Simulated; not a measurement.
# From response functions to U, by hand: CmAs

Given the printed responses of CmAs, obtain U by hand and check it against the program.

Main program and level: unnamed code; PBE, U by linear response; plane waves, collinear spin, no spin–orbit coupling.

In doubt: an open 5f shell, unless half filled, can sit in one of many states, so energies may not be the lowest and differences between runs may mislead.

### 1. The starting structure

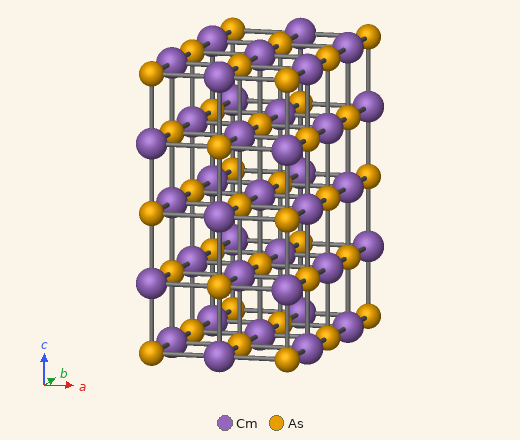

The starting structure, seen slightly off an axis (curium purple, arsenic orange). 1×2×2 cells are drawn. This picture shows the conventional cell, with its axes. Some periodic images of atoms are drawn too.

For 5f shells spin–orbit coupling is as large as these effects and is left out here, so moments and couplings are those of a spin-only model.

### 2. The response run

input.yaml

```yaml
crystal:
  lattice:
    - [0.0, 2.9505, 2.9505]
    - [2.9505, 0.0, 2.9505]
    - [2.9505, 2.9505, 0.0]
  atoms:
    - { symbol: Cm, position: [0.5, 0.5, 0.5], spin: 7.5 }
    - { symbol: As, position: [0.0, 0.0, 0.0] }
magnetization:
  spin_polarized: true
kpoints:
  mp_grid: { grid: [8, 8, 8] }
hamiltonian:
  xc: pbe
  hubbard:
    sites: [{ species: Cm, l: f, u_eff: linear-response }]
    lr: { qmesh: [2, 2, 2] }
scf:
  occupations: { method: fermi_dirac, width: 0.1 }
output:
  eigenvalues: true
```

The run is started by

```bash
$ dft run input.yaml --threads 2 --pin off --max-ram 5120MiB --backend cpu --events-out ev --progress --plain --runs-dir out
```

Numbers of over 12 decimals in the logs are rounded to 6 here.

What it wrote:

```text
Cm: projections on atomic orbitals take those of the free atom [Xe 4f14 5d10] 5f7 6s2 6p6 6d1 7s2, of charge +0.00 (hamiltonian.pseudopotentials.projection_atoms); the dataset's partial waves leave at most 1.5e-4 of an orbital's norm unspanned inside its sphere
[...]
k-point 1 ↑: bands = [... 13 lower, 8.0263, 8.2002, 8.2002, 8.2261, 12.3983, 12.9514, 12.9514, 14.5405, ... 4 higher]
  k-point 2 ↑: bands = [... 13 lower, 8.0685, 8.1457, 8.1457, 8.2287, 10.6212, 11.8148, 11.8148, 15.0129, ... 4 higher]
  k-point 28 ↓: bands = [... 13 lower, 15.2396, 15.2396, 15.8517, 15.8517, 15.9022, 16.0465, 16.0979, 17.3192, ... 4 higher]
Occupation matrices written to <dir>
[key lines of the parts left out:]
SCF converged after 12 iterations
Magnetization: 6.9803 μB (19.9902 up, 13.0098 down)
Free energy (F): -21052.826149 eV
Fermi energy:    13.081608 eV
```

The job ended after 50 s (2 threads of Arm Neoverse V1, shared host; peak memory 0.64 GiB; 99 s of CPU time).

The cell holds one Cm shell, so at each wavevector the bare response χ₀ and the screened one χ are single numbers (electrons per eV of shift):

| q (fractions) | weight | χ₀ | χ |
| --- | --- | --- | --- |
| 0 0 0 | 0.125 | -0.1375 | -0.09518 |
| 0 0 -0.5 | 0.5 | -0.179 | -0.1049 |
| 0 -0.5 -0.5 | 0.375 | -0.173 | -0.1028 |

### 3. U from the wavevectors

In the supercell that the mesh stands for, the matrices χ₀ and χ are diagonal in q. The on-site element of χ₀⁻¹ − χ⁻¹ is then the weighted mean of 1/χ₀(q) − 1/χ(q):

| q | 1/χ₀ | 1/χ | difference (eV) | × weight |
| --- | --- | --- | --- | --- |
| 0 0 0 | -7.273 | -10.506 | 3.234 | 0.404 |
| 0 0 -0.5 | -5.587 | -9.533 | 3.946 | 1.973 |
| 0 -0.5 -0.5 | -5.780 | -9.728 | 3.947 | 1.480 |

The sum is U = 3.86 eV.

### 4. A self-consistent U

Edit input.yaml of step 2 so:

```diff
@@ -15,4 +15,4 @@
   hubbard:
-    sites: [{ species: Cm, l: f, u_eff: linear-response }]
-    lr: { qmesh: [2, 2, 2] }
+    sites: [{ species: Cm, l: f, u_eff: self-consistent }]
+    lr: { max_cycles: 12 }
 scf:
```

What it wrote:

```text
[...]
LR-U cycle 1: input U_eff = [0.000] eV
Crystal: 2 atoms, lattice volume = 51.371 Å³
Basis set: ecut = 420 eV, 965 PW (Γ)
Bands: 25, of which v1, the nominal top of the filled ones, is band 17 counted from 1 (16 counted from 0)
Symmetry: 48 space group operations
[...]
k-points: 29 of 512
[...]
Starting moments: Σ|m| = 7.5 μB on 1 of 2 sites
[...]
k-point 1 ↑: bands = [... 13 lower, 8.5204, 8.6947, 8.6947, 8.7214, 12.4210, 12.9678, 12.9678, 14.5456, ... 4 higher]
  k-point 2 ↑: bands = [... 13 lower, 8.5607, 8.6390, 8.6390, 8.7241, 10.6760, 11.8297, 11.8297, 15.0187, ... 4 higher]
  k-point 28 ↓: bands = [... 13 lower, 14.9433, 14.9433, 15.4223, 15.4223, 15.4802, 15.6106, 15.6846, 17.1935, ... 4 higher]
Occupation matrices written to <dir>
[key lines of the parts left out:]
SCF converged after 12 iterations
Magnetization: 6.9782 μB (19.9891 up, 13.0109 down)
Free energy (F): -21052.878415 eV
Fermi energy:    13.090156 eV
```

Elapsed: 28 s, on 2 threads; peak memory 0.41 GiB; 53 s of CPU time.

This run (PBE, one cell, self-consistent) fed each U back as the input of the next response:

| cycle | U in (eV) | U out (eV) |
| --- | --- | --- |
| 1 | 0 | 3.231 |
| 2 | 3.231 | 2.93 |
| 3 | 2.93 | 2.961 |
| last | ? | ? |

Take U out as linear in U in through cycles 2 and 3: the slope is (2.961 − 2.93) / (2.93 − 3.231) = -0.103, and the fixed point U = (2.93 − (-0.103) × 3.231) / (1 − (-0.103)) = 2.96 eV.

### 5. Outcome

* U by hand: 3.86 eV
* the program's plain matrix element: 3.86 eV
* the U that it reports: 3.88 eV
* fixed point from cycles 2 and 3: 2.96 eV
* U after 4 cycles: 2.96 eV

In words: The hand sum gives 3.86 eV against the program's plain element of 3.86 eV; it reports 3.88 eV, after a correction for the finite mesh. The point q = 0 alone, where all images are shifted together, would give 3.23 eV. Inverting the averaged responses instead, 1/⟨χ₀⟩ − 1/⟨χ⟩ = 3.89 eV, leaves out how a shift on one site moves its neighbours. The line through two cycles predicts 2.96 eV; the run ended at 2.96 eV after 4 cycles. A slope between −1 and 0 makes the cycles close in from both sides. That run uses one cell, so its U is not converged with the distance between images. U belongs to the state on which the response was measured and to the projectors (the default); the state printed in the log is the closing SCF at the computed U. For 5f shells spin–orbit coupling is as large as these effects and is left out here, so moments and couplings are those of a spin-only model.

[Logs and program files are shortened in this print: banners, set-up blocks, solver, clock and traceback lines can be left out without a mark of their own.]

[Logs are printed without paths, hosts, clocks, repeated set-up lines and the standing remarks that a program may print on its own settings, such as how far it seeks lower states.]

[Hosts, paths, dates, database ids (printed as entryN), source tags and the programs' standing remarks are cut or masked in the printed files.]

[Where a cell is said to come from a database of computed structures, the database is the Materials Project.]
